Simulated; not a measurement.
# Where O_i (6-fold void) puts its levels in the gap of HfO2 (P2_1/c)

Wanted: the transition levels of a self-interstitial in HfO2 (P2_1/c), from a cell of 96 host atoms with 1 O put in.

Method: place-levels on r2SCAN runs: charge-transition levels and formation energies with image-charge correction and potential alignment at the atomic sites; PAW set soft_1.

## 1. The starting structure

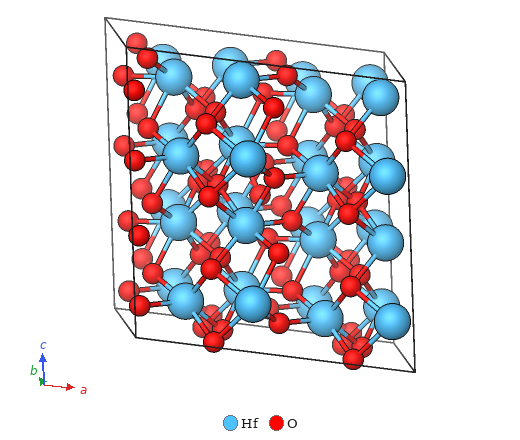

The starting structure, seen slightly off an axis (hafnium blue, oxygen red). Bonds to atoms that aren't drawn are left out.

The cell holds 97 atoms: 32 Hf and 65 O. Its edges and angles: a = 10.229 Å, b = 10.363 Å, c = 10.593 Å, α = 90.0°, β = 99.5°, γ = 90.0°. It derives from HfO2 (space group P2_1/c). Nearest the centre at fractional (0.435, 0.235, 0.483): O97 at 0.00 Å, O11 at 2.00 Å, Hf15 at 2.02 Å, O19 at 2.02 Å, O60 at 2.04 Å, O22 at 2.13 Å, O69 at 2.21 Å, O5 at 2.58 Å.

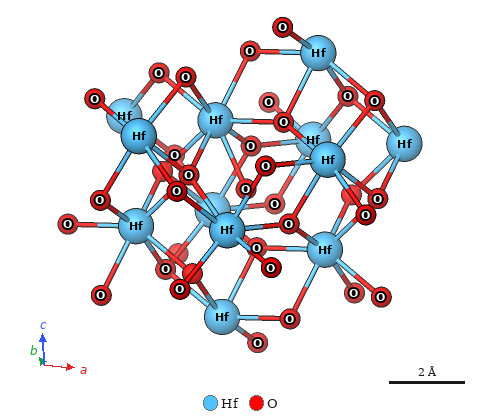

The atoms within 5 Å of the centre.

Screening for the image-charge correction: ε∞ = principal values (4.69, 5.07, 5.10), ε0 = principal values (14.94, 18.84, 20.97), from a response run on this crystal (DFPT, PBEsol) at that run's own cell.

The cell's shortest repeat is 10.2 Å.

## 2. The runs of each charge state

A transition level is the Fermi level at which two charge states cost the same, so each charge needs its own total energy, at its own relaxed structure.

Each atom starts 0.05 Å or so off its site in a random direction. Forces are taken at one point at (¼, ¼, ¼). The cell holds 2 electrons more than the neutral one, with a uniform background that keeps it neutral on the whole.

The sampling was tested on the host first: at the k-points planned (1x1x1 shifted 0.25 0.25 0.25) its energy lies 0.000 eV an atom from the dense-mesh value, under the bound of 0.02 eV set for this test; that bounds the host's error, not the defect's.

One of the inputs; charge, spin and start change from state to state.

qm2.relax/input.yaml reads:

```yaml
crystal:
  lattice:
    - [5.1147261, 0.0, 0.00439019]
    - [0.0, 5.18131446, 0.0]
    - [-0.87521973, 0.0, 5.22383692]
  atoms:
    - { symbol: Hf, position: [0.27617736, 0.45817268, 0.70826145] }
    - { symbol: Hf, position: [0.72382264, 0.95817268, 0.79173855] }
    - { symbol: Hf, position: [0.72382264, 0.54182732, 0.29173855] }
    - { symbol: Hf, position: [0.27617736, 0.04182732, 0.20826145] }
    - { symbol: O, position: [0.44799702, 0.74237159, 0.97842199] }
    - { symbol: O, position: [0.55200298, 0.24237159, 0.52157801] }
    - { symbol: O, position: [0.55200298, 0.25762841, 0.02157801] }
    - { symbol: O, position: [0.44799702, 0.75762841, 0.47842199] }
    - { symbol: O, position: [0.06994267, 0.3334755, 0.34426316] }
    - { symbol: O, position: [0.93005733, 0.8334755, 0.15573684] }
    - { symbol: O, position: [0.93005733, 0.6665245, 0.65573684] }
    - { symbol: O, position: [0.06994267, 0.1665245, 0.84426316] }
  supercell: [2, 2, 2]
  defects:
    - { interstitial: { symbol: O, position: [0.434648, 0.235182, 0.483403] } }
total_charge: -2
basis:
  ecutwfc: 500
  xc_grid: 2
hamiltonian:
  xc: r2scan
  pseudopotentials: { kind: paw, paw: { folder: soft_1 } }
kpoints:
  mp_grid: { grid: [1, 1, 1], shift: [0.25, 0.25, 0.25] }
scf:
  occupations: { method: fixed }
  max_iter: 100
output:
  forces: true
  charged_corrections:
    epsilon: [[5.04, 0.0, 0.14], [0.0, 5.07, 0.0], [0.14, 0.0, 4.75]]
    static_epsilon: [[20.65, 0.0, 1.35], [0.0, 18.84, 0.0], [1.35, 0.0, 15.26]]
relax:
  f_tol: 0.02
  max_steps: 80
  random_displacement: { amplitude: 0.05, seed: 5896 }
checkpoint:
  write: "../qm2.relax.run"
  compress: false
  write_wavefunctions: true
  write_every: 100000
```

Started as:

```console
$ dft run input.yaml --threads 5 --pin off --max-ram 37683MiB --backend cuda --events-out ev --progress --plain --runs-dir out
```

The relaxed structure is kept and the sampling changed to a 2×2×2 shifted mesh.

The run of this state that the levels use, under r2SCAN:

qm2.point/input.yaml reads:

```yaml
crystal:
  checkpoint: "../qm2.relax.run"
  host: checkpoint
total_charge: -2
basis:
  ecutwfc: 500
  xc_grid: 2
hamiltonian:
  xc: r2scan
  pseudopotentials: { kind: paw, paw: { folder: soft_1 } }
kpoints:
  mp_grid: { grid: [2, 2, 2], shift: [0.5, 0.5, 0.5] }
scf:
  occupations: { method: fermi_dirac, width: 0.01 }
  max_iter: 100
output:
  forces: true
  eigenvalues: true
  charged_corrections:
    epsilon: [[5.04, 0.0, 0.14], [0.0, 5.07, 0.0], [0.14, 0.0, 4.75]]
    static_epsilon: [[20.65, 0.0, 1.35], [0.0, 18.84, 0.0], [1.35, 0.0, 15.26]]
    defect_position: [0.434648, 0.235182, 0.483403]
  eigenstates: { localisation: true }
  populations: true
checkpoint:
  read: "../qm2.relax.run"
  write: "../qm2.point.run"
  compress: false
  write_wavefunctions: false
  write_every: 100000
```

Relaxations under r2SCAN at one point at (¼, ¼, ¼); times on 1 × NVIDIA H100 80GB HBM3 with 5 threads of AMD EPYC 7R13 (Zen 3), shared host:

| charge | moment (μB) | occupations | outcome | steps | largest displacement against the far atoms (Å) | time |
| --- | --- | --- | --- | --- | --- | --- |
| −2 | 0 | fixed | converged | 8 | 0.98 | 21 s |
| −2 | 2 | fixed | converged | 21 | 0.68 | 80 s |
| −1 | 1 | fixed | converged | 12 | 0.69 | 55 s |
| 0 | 0 | fixed | converged | 18 | 1.58 | 44 s |
| 0 | 2 | fixed | converged | 8 | 0.68 | 34 s |
| +1 | 1 | fixed | converged | 22 | 1.02 | 85 s |

Single points under r2SCAN at a 2×2×2 shifted mesh; times on 1 × NVIDIA H100 80GB HBM3 with 5 threads of AMD EPYC 7R13 (Zen 3), shared host:

| charge | moment (μB) | occupations | outcome | time |
| --- | --- | --- | --- | --- |
| −2 | 0 | fermi-dirac | converged | 18 s |
| −2 | 2 | fermi-dirac | converged | 53 s |
| −1 | 1 | fermi-dirac | converged | 45 s |
| 0 | 0 | fermi-dirac | converged | 18 s |
| 0 | 2 | fermi-dirac | converged | 50 s |
| +1 | 1 | fermi-dirac | converged | 51 s |

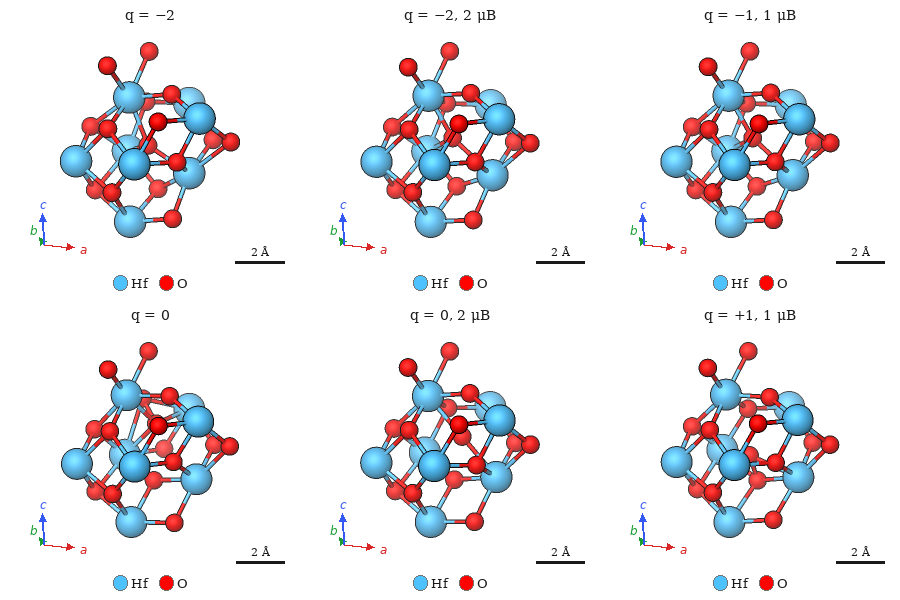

The structures near the centre after relaxation with r2SCAN, by charge.

Distances (Å) from O97 to the nearest atoms after relaxation with r2SCAN:

| charge | moment (μB) | 1. | 2. | 3. | 4. | 5. | 6. |
| --- | --- | --- | --- | --- | --- | --- | --- |
| −2 | 0 | Hf 2.07 | Hf 2.12 | Hf 2.16 | O 2.35 | O 2.40 | O 2.53 |
| −2 | 2 | O 2.07 | Hf 2.10 | Hf 2.21 | Hf 2.30 | O 2.30 | O 2.51 |
| −1 | 1 | O 2.07 | Hf 2.10 | Hf 2.22 | Hf 2.30 | O 2.31 | O 2.50 |
| 0 | 0 | O 1.48 | Hf 2.16 | Hf 2.22 | Hf 2.26 | O 2.40 | O 2.60 |
| 0 | 2 | O 2.19 | O 2.20 | O 2.21 | O 2.22 | Hf 2.22 | Hf 2.22 |
| +1 | 1 | O 1.40 | Hf 2.26 | O 2.29 | Hf 2.31 | O 2.51 | O 2.77 |

## 3. Levels against the band edges, r2SCAN

A charged cell interacts with its images and the background, and its potential has another zero than the host's. place-levels removes the first by a point-charge model, screened by the static dielectric constant since the ions have relaxed around the charge, and the second by comparing potentials at atoms far from the defect.

The host is a run of the defect-free crystal in the same cutoffs, grids and k-points, so that basis and sampling errors cancel in part in the differences. Its band edges come from a run of the primitive cell that searches the zone for them. The host is run in a cell of 24 atoms on a matching mesh. Chemical potentials are energies per atom of O (O2 molecule), run with the same functional and cutoff.

levels.point.yaml reads:

```yaml
host:
  run: host.point.run
  levels_from: { run: edges.point.run }
states: [qm2.point.run, qm2_M2.point.run, qm1_M1.point.run, q0.point.run, q0_M2.point.run, qp1_M1.point.run]
geometry_from:
  qm2.point.run: qm2.relax.run
  qm2_M2.point.run: qm2_M2.relax.run
  qm1_M1.point.run: qm1_M1.relax.run
  q0.point.run: q0.relax.run
  q0_M2.point.run: q0_M2.relax.run
  qp1_M1.point.run: qp1_M1.relax.run
  host.point.run: host.relax.run
chemical_potentials:
  O:
    energy: -565.989614
    dataset: <sha256 of the dataset>
epsilon:
  - [5.04, 0.0, 0.14]
  - [0.0, 5.07, 0.0]
  - [0.14, 0.0, 4.75]
static_epsilon:
  - [20.65, 0.0, 1.35]
  - [0.0, 18.84, 0.0]
  - [1.35, 0.0, 15.26]
vertical:
  - { from: qm2.point.run, to: qm2.point_neutral.run }
  - { from: qm2_M2.point.run, to: qm2_M2.point_neutral.run }
  - { from: qm1_M1.point.run, to: qm1_M1.point_neutral.run }
  - { from: qp1_M1.point.run, to: qp1_M1.point_neutral.run }
```

Started as:

```console
$ dft place-levels levels.point.yaml -- --threads 5 --pin off --max-ram 37683MiB
```

Numbers of over 12 decimals in the logs are rounded to 6 here.

What it wrote:

```text
[... repeated set-up lines and file paths are left out, and long positions are rounded to six places ...]
(+1/0) 0.265 eV above the valence edge, 4.331 eV under the conduction edge
(0/-1) 1.927 eV above the valence edge, 2.669 eV under the conduction edge; not on the lower envelope
(-1/-2) 1.309 eV above the valence edge, 3.287 eV under the conduction edge; not on the lower envelope
(0/-2) 1.618 eV above the valence edge, 2.978 eV under the conduction edge: charges between them are lowest nowhere
formation energy of charge +1: +1.446 eV with the Fermi level at the valence edge
formation energy of charge 0: +1.711 eV with the Fermi level at the valence edge
formation energy of charge -1: +3.638 eV with the Fermi level at the valence edge
formation energy of charge -2: +4.947 eV with the Fermi level at the valence edge
vertical -2 to 0: no energy, since no alignment is typed
  the change from vertical[0].from (qm2.point.run) to vertical[0].to (qm2.point_neutral.run): by its potential at epsilon [[5.04, 0, 0.14], [0, 5.07, 0], [0.14, 0, 4.75]] it stands at 0.433 0.347 0.442, with an rms radius of about 5.0 Å (3.0 2.8 2.9 Å across [...]
vertical -2 to 0: no energy, since no alignment is typed
  the change from vertical[1].from (qm2_M2.point.run) to vertical[1].to (qm2_M2.point_neutral.run): by its spins about the atoms it stands at 0.464 0.357 0.567, with an rms radius of about 3.8 Å (1.9 2.3 2.3 Å across the planes of the cell's vectors); [...]
vertical -1 to 0: no energy, since no alignment is typed
  the change from vertical[2].from (qm1_M1.point.run) to vertical[2].to (qm1_M1.point_neutral.run): by its spins about the atoms it stands at 0.465 0.346 0.525, with an rms radius of about 1.8 Å (0.7 1.3 1.0 Å across the planes of the cell's vectors); [...]
vertical +1 to 0: no energy, since no alignment is typed
  the change from vertical[3].from (qp1_M1.point.run) to vertical[3].to (qp1_M1.point_neutral.run): by its potential at epsilon [[5.04, 0, 0.14], [0, 5.07, 0], [0.14, 0, 4.75]] it stands at 0.467 0.358 0.438, with an rms radius of about 1.5 Å (0.0 0.9 1.2 Å [...]
  edges by r2scan of host.levels_from (edges.point.run), its mesh sampled to repeats of 30.69 Å (the valence edge +0.092 eV and the conduction edge -0.106 eV from those of the host's own run), gap 4.596 eV; the host is sampled to repeats of 26.92 Å
  the defect's cells are sampled to repeats of 26.92 Å, like sampling
  charge +1: -540646.2165 eV with its correction of +0.185 eV, at epsilon [[20.65, 0, 1.35], [0, 18.84, 0], [1.35, 0, 15.26]], aligned at sites: +0.0761 eV, mean over 51 atomic sites at or beyond 5.11 Å from the defect at [0.4346, 0.2352, 0.4834], with [...]
  charge 0: +0.000 eV for its dipole among its images, +0.000 omitted
  charge -1: -540618.8369 eV with its correction of +0.003 eV, at epsilon [[20.65, 0, 1.35], [0, 18.84, 0], [1.35, 0, 15.26]], aligned at sites: +0.1055 eV, mean over 51 atomic sites at or beyond 5.11 Å from the defect at [0.4346, 0.2352, 0.4834], with [...]
  charge -2: -540604.9340 eV with its correction of +0.164 eV, at epsilon [[20.65, 0, 1.35], [0, 18.84, 0], [1.35, 0, 15.26]], aligned at sites: +0.1351 eV, mean over 51 atomic sites at or beyond 5.11 Å from the defect at [0.4346, 0.2352, 0.4834], with [...]
  charge 0: states[4] (q0_M2.point.run) stands 0.895 eV higher, with a moment of 2.00 μB against 0.00
  charge -2: states[1] (qm2_M2.point.run) stands 3.614 eV higher, with a moment of 2.00 μB against 0.00
  of states[5] (qp1_M1.point.run): its displacements don't fall off away from the defect: farther atoms stand 0.015 Å off the host's places. [...]
  of states[2] (qm1_M1.point.run): stability_check_not_made
  of states[0] (qm2.point.run): it parts from the run at its places by a charge that spreads by about 3 Å along one vector (1.7 Å or more is wide), by its potential at epsilon [[5.04, 0, 0.14], [0, 5.07, 0], [0.14, 0, 4.75]], taken for that of held ions (one [...]
  of states[4] (q0_M2.point.run): stability_check_not_made
  of states[1] (qm2_M2.point.run): it parts from the run at its places by a charge that spreads by about 2.3 Å along one vector (1.8 Å or more is wide), by the spins about the atoms, where the cell does not tell a trapped carrier from a band state. [...]
  of vertical[0].from (qm2.point.run): it parts from the run at its places by a charge that spreads by about 3 Å along one vector (1.7 Å or more is wide), by its potential at epsilon [[5.04, 0, 0.14], [0, 5.07, 0], [0.14, 0, 4.75]], taken for that of held [...]
  vertical[0].to (qm2.point_neutral.run): levels filled in part (TS 0.017 eV): its energy is of no whole electron's
  of vertical[1].from (qm2_M2.point.run): its moments are held at its close (magnetization.spin_locking), by a field of 1.323 eV a Bohr magneton, and its energy and levels are of the state that this holds: a run that lets them go can end lower; [...]
  vertical[1].to (qm2_M2.point_neutral.run): levels filled in part (TS 0.005 eV): its energy is of no whole electron's
  of vertical[2].from (qm1_M1.point.run): stability_check_not_made
  vertical[2].to (qm1_M1.point_neutral.run): levels filled in part (TS 0.006 eV): its energy is of no whole electron's
  of vertical[3].from (qp1_M1.point.run): its displacements don't fall off away from the defect: farther atoms stand 0.015 Å off the host's places. [...]
  of vertical[3].to (qp1_M1.point_neutral.run): its displacements don't fall off away from the defect: farther atoms stand 0.015 Å off the host's places. [...]
```

Elapsed: 0.87 s, on 5 threads of AMD EPYC 7R13 (Zen 3), shared host.

Under r2SCAN the gap is 4.60 eV, (+1/0) 0.27, (0/−1) 1.93, (−1/−2) 1.31 eV; the steps are inverted, so the lowest state changes at (0/−2) 1.62 eV.

Levels between the charges placed, in eV above the valence top:

|  | gap (eV) | (+1/0) | (0/−1) | (−1/−2) |
| --- | --- | --- | --- | --- |
| r2SCAN | 4.60 | 0.27 | 1.93 | 1.31 |

Corrections by state:

| charge | moment (μB) | image terms and alignment (eV) | band filling (eV) | ε used | over the lowest of its charge, as the program ranks them, band filling apart (eV) |
| --- | --- | --- | --- | --- | --- |
| +1 | 1.0 | 0.185 | - | principal values (14.94, 18.84, 20.97) | 0.000 |
| 0 | 0.0 | 0.000 | - | - | 0.000 |
| −1 | 1.0 | 0.003 | - | principal values (14.94, 18.84, 20.97) | 0.000 |
| −2 | 0.0 | 0.164 | - | principal values (14.94, 18.84, 20.97) | 0.000 |
| 0 | 2.0 | 0.000 | - | - | 0.895 |
| −2 | 2.0 | 0.103 | - | principal values (14.94, 18.84, 20.97) | 3.614 |

The charged structures listed were also run neutral, and place-levels reads from each pair, by the potential or the spins, how wide the charge is by which they differ; that can be the carrier of either run.

| charge | rms radius (Å) | spread where it is widest against the cell (Å) | wide from (Å) | reading |
| --- | --- | --- | --- | --- |
| +1 | 1.5 | 1.19 | 1.81 | narrow |
| −1 | 1.8 | 1.34 | 1.79 | narrow |
| −2 | 5.0 | 2.96 | 1.75 | wide |

The neutral runs of these pairs need not share the spin of the lowest neutral state, and very wide values only mean spread over the cell.

From the program's caveats on the states, each cut to its opening words:

- charge +1 (1 μB): its displacements don't fall off away from the defect: farther atoms stand 0.015 Å off the host's places
- charge +1 (1 μB), −1 (1 μB), 0 (2 μB), −2 (2 μB): flagged: stability check not made
- charge −2: it parts from the run at its places by a charge that spreads by about 3 Å along one vector (1.7 Å or more is wide), by its potential at epsilon [[5.04, 0, [...]
- charge −2: its alignment with the host at atomic sites is doubtful: the mean over the far sites moves by -0.0580 eV from their farther parts to their nearer, more than [...]
- charge −2 (2 μB): it parts from the run at its places by a charge that spreads by about 2.3 Å along one vector (1.8 Å or more is wide), by the spins about the atoms, where the [...]
- charge −2 (2 μB): its moments are held at its close (magnetization.spin_locking), by a field of 1.323 eV a Bohr magneton, and its energy and levels are of the state that this [...]

The host's formation energy from the elements is -3.796 eV per atom; it sets how far the chemical potentials can move.

Limit set by the element alone; other compounds of these elements are not counted. Chemical potentials from the elements' reference states: Hf 0.00 eV, O -5.69 eV. Formation energies (Hf-rich), with the Fermi level at the valence top and at the conduction bottom (gap 4.60 eV):

| charge | at valence top (eV) | at conduction bottom (eV) | correction included (eV) |
| --- | --- | --- | --- |
| +1 | 7.14 | 11.74 | 0.18 |
| 0 | 7.40 | 7.40 | 0.00 |
| −1 | 9.33 | 4.74 | 0.00 |
| −2 | 10.64 | 1.45 | 0.16 |

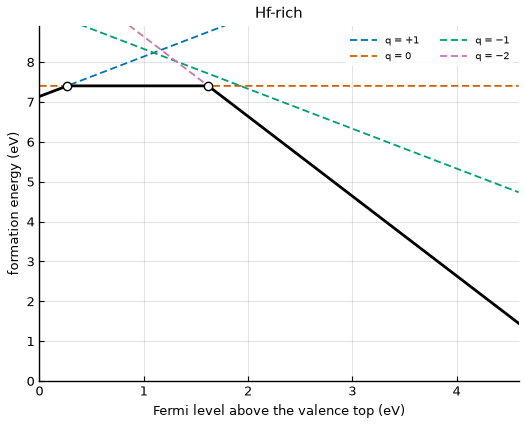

Formation energy against Fermi level; the thick line follows the lowest charge state and circles mark the transition levels.

Limit set by the element alone; other compounds of these elements are not counted. Chemical potentials from the elements' reference states: O 0.00 eV, Hf -11.39 eV. Formation energy by charge state (O-rich; gap 4.60 eV):

| charge | at valence top (eV) | at conduction bottom (eV) | correction included (eV) |
| --- | --- | --- | --- |
| +1 | 1.45 | 6.04 | 0.18 |
| 0 | 1.71 | 1.71 | 0.00 |
| −1 | 3.64 | -0.96 | 0.00 |
| −2 | 4.95 | -4.24 | 0.16 |

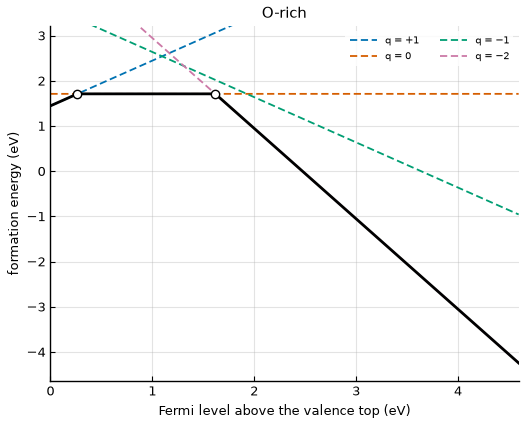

Formation energy against Fermi level; the thick line follows the lowest charge state and circles mark the transition levels.

(Part 1 of 2 ends here.)

[Logs are printed without paths, hosts, clocks, repeated set-up lines and the standing remarks that a program may print on its own settings, such as how far it seeks lower states.]

[Hosts, paths, dates, database ids (printed as entryN), source tags and the programs' standing remarks are cut or masked in the printed files.]

[Where a table of states has a column of steps, it counts the stored structures, which are thinned; the runs took as many ionic steps or more.]

[A defect's name tells the site on which it was built; relaxed atoms can leave that site.]

[For some hosts the program warned that the k-mesh of the response run may be too coarse for force constants and the static dielectric constant; such warnings are not shown here.]
